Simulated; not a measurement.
# Reflectivity of rhenium

Rhenium (Re) in the hexagonal space group P6₃/mmc; a = 2.761 Å and c = 4.458 Å. The response was computed with PBE and spin–orbit coupling, for independent particles, on a mesh of 15 × 15 × 8 k-points. The carriers enter as a Drude term with a damping of 0.03 eV, which is set by hand. The field points along the optic axis.

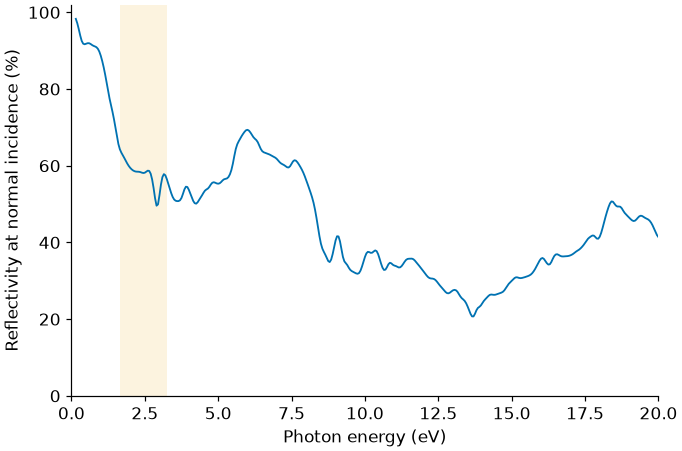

At 0.5 eV the metal reflects 92 % of the light. Within the visible range (shaded) the value runs between 50 and 64 %. The carriers alone would have a plasma energy of 6.8 eV; transitions between bands shape the curve as well.

Local fields are left out.

The run (SCF and optical response, PBE, spin-orbit, Re, 2 atoms, k-mesh 12×12×7, cutoff 420 eV, dense mesh 15×15×8) took 9.6 min on 4 threads of Intel Xeon Platinum 8488C (Sapphire Rapids), shared host.
